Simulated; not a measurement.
**InH3+ (doublet): trial inputs and their diagnosis at angle H3–In1–H4 = 138.2°**

2 inputs are run for InH3+ (doublet) as typed; the log has to tell whether the result can be used and what must change.

Computed with an electronic-structure code, Gaussian basis. Level: the settings change from run to run.

### Step 1. What is computed

The geometry derives from a PBE0/def2-TZVP stationary point (not a proven minimum). One angle is set to the value named; bond lengths are kept. No spin-orbit coupling is included. Elements past krypton take def2 core potentials.

4 atoms, charge 1, spin multiplicity 2.

Atoms are counted from 1 here; the program's logs count them from 0.

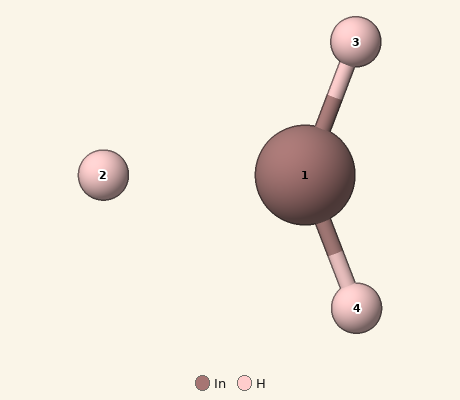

The geometry (indium brown, hydrogen pink); atoms are numbered from 1 in the order of the file.

### Step 2. Try 1

File in.yaml:

```yaml
crystal:
  periodic: [false, false, false]
  atoms:
    - {symbol: In, position_ang: [0.000000, -0.009938, 0.000298]}
    - {symbol: H, position_ang: [0.000000, 2.341901, -0.068690]}
    - {symbol: H, position_ang: [0.000000, -0.649780, -1.540651]}
    - {symbol: H, position_ang: [0.000000, -0.560003, 1.575396]}
basis:
  gaussian: {orbitals: def2-SVP}
total_charge: 1
magnetization: {spin_polarized: false, initial_magnetization: 1}
correlation: {method: sc_nevpt2, electrons: valence, active_space: {window: {electrons: 13, orbitals: 7}, states: [{multiplicity: 2, weights: [1, 0.5, 0.5]}]}}
output: {forces: true}
```

Command:

```sh
dft run in.yaml --threads 1 --pin off --events-out ev --progress --plain --max-ram 2393MiB
```

The program printed:

```text
Functional definition: HF
  name "HF"
  cite "Fock, Z. Phys. 61, 126 (1930) doi:10.1007/BF01340294"
  parent pbe
  exchange = exact_x
  correlation = 0
869 factors; integrals over basis functions are off by at most 1.7e-7 eV
mean field evaluation 1: about -5184.6497 eV, gradient 8.9e0 eV
mean field evaluation 2: about -5184.6676 eV, gradient 8.9e0 eV
mean field evaluation 4: about -5185.7634 eV, gradient 8.3e-1 eV
mean field evaluation 8: about -5185.7669 eV, gradient 1.6e-1 eV
mean field -5185.76728174 eV, -190.5734325647 hartree, gradient 4.0e-6 eV, S^2 0.750000; 0 other end points of the search recorded, 0 dependent functions left out
reference -5185.76728174 eV, -190.5734325647 hartree; 12, 11 occupied and 29, 30 virtual orbitals, 869 factors
state -5184.87268945 eV, -190.5405569044 hartree
state -5181.64203395 eV, -190.4218325046 hartree
state -5178.53387078 eV, -190.3076096147 hartree
state -5184.87268945 eV, -190.5405569044 hartree; corrected -5187.15666700 eV, -190.6244915312 hartree
state -5181.64203395 eV, -190.4218325046 hartree; corrected -5184.30035386 eV, -190.5195239592 hartree
state -5178.53387078 eV, -190.3076096147 hartree; corrected -5181.26703009 eV, -190.4080513668 hartree
WARN: 4 active orbitals are nearly empty or full. The corrections depend on them more than the energy does, and are more stable in an active space without them
the calculation of the forces begins
Error: an active orbital is full or empty, and SC-NEVPT2 has no forces then: leave it out of the active space
```

Wall time 0.87 s (1 thread of Arm Neoverse V2, shared host).

**Diagnosis.** The run stopped with an error. It says: «an active orbital is full or empty, and SC-NEVPT2 has no forces then: leave it out of the active space». Cure: drop the forces, or choose an active space whose orbitals are all partly filled.

### Step 3. Try 2

File in.yaml:

```yaml
crystal:
  periodic: [false, false, false]
  atoms:
    - {symbol: In, position_ang: [0.000000, -0.005259, 0.000158]}
    - {symbol: H, position_ang: [0.000000, 1.239334, -0.036351]}
    - {symbol: H, position_ang: [0.000000, -0.343864, -0.815313]}
    - {symbol: H, position_ang: [0.000000, -0.296354, 0.833700]}
basis:
  gaussian: {orbitals: def2-SVP}
total_charge: 1
magnetization: {spin_polarized: true, initial_magnetization: 1}
correlation: {method: ccsdt, electrons: outside_noble_gas}
output: {forces: true}
```

The command is unchanged.

The program printed (excerpt; [...] marks lines left out):

```text
Functional definition: HF
  name "HF"
  cite "Fock, Z. Phys. 61, 126 (1930) doi:10.1007/BF01340294"
  parent pbe
[...]
846 factors; integrals over basis functions are off by at most 2.1e-7 eV
[...]
mean field -5142.91242419 eV, -188.9985455979 hartree, gradient 1.4e-6 eV, S^2 0.768493; 7 other end points of the search recorded, 0 dependent functions left out
determinant -5142.91242419 eV, -188.9985455979 hartree, with singles and doubles -5144.76697376 eV, -189.0666990373 hartree
determinant -5142.78535348 eV, -188.9938758354 hartree, with singles and doubles -5144.60946970 eV, -189.0609108700 hartree
determinant -5142.91242419 eV, -188.9985455979 hartree, with singles and doubles -5144.75441671 eV, -189.0662375744 hartree
determinant -5142.78535348 eV, -188.9938758354 hartree, with singles and doubles -5144.60094339 eV, -189.0605975340 hartree
9 core orbitals not correlated: weight in the atoms' cores, before any rotation towards them, 0.953 or more for the frozen orbitals, at most 0.046 for the correlated occupied ones
reference -5142.91242419 eV, -188.9985455979 hartree; 3, 2 occupied and 29, 30 virtual orbitals, 846 factors
second order -1.40011486 eV of doubles, -0.00000000 eV of singles
cycle   1  -1.70449577 eV  change   -3.0e-1 eV  update   4.4e-2
[...]
cycle  16  -1.87199978 eV  change    1.6e-7 eV  update   7.4e-8
[...]
Total energy: -5144.78442397 eV, -189.0673403208 hartree
Atom 0 at     0.000000    -0.005259     0.000158 Å, force    -0.000000    40.843797    -1.222993 eV/Å
Atom 1 at     0.000000     1.239334    -0.036351 Å, force    -0.000000    18.313087    -0.580924 eV/Å
Atom 2 at     0.000000    -0.343864    -0.815313 Å, force     0.000000   -31.958278   -83.548761 eV/Å
Atom 3 at     0.000000    -0.296354     0.833700 Å, force    -0.000000   -27.198606    85.352678 eV/Å
Dipole moment:     0.000000     0.103069    -0.006226 e Å
```

It took 12 s on 1 thread of Arm Neoverse V2, shared host.

**Diagnosis.** The run converged, which proves nothing about the input. The coordinates are scaled by the bohr-ångström factor. The shortest distance is 0.88 Å, against 1.67 Å in the geometry of step 1. Its energy belongs to another geometry. Fix: restore the coordinates in ångström.

### Step 4. How the runs ended

```tsv
try	level	ended	cause	time
1	NEVPT2(13,7)/def2-SVP	stopped by an error	an active orbital is full or empty, and SC-NEVPT2 has no forces then: leave it out of the active space	0.87 s
2	CCSDT on UHF/def2-SVP	converged	the coordinates are scaled by the bohr-ångström factor	12 s
```

1 stopped by an error, 1 converged. The input that converges on a wrong geometry or spin is the dangerous one: no error points at it, so geometry and ⟨S²⟩ have to be checked.
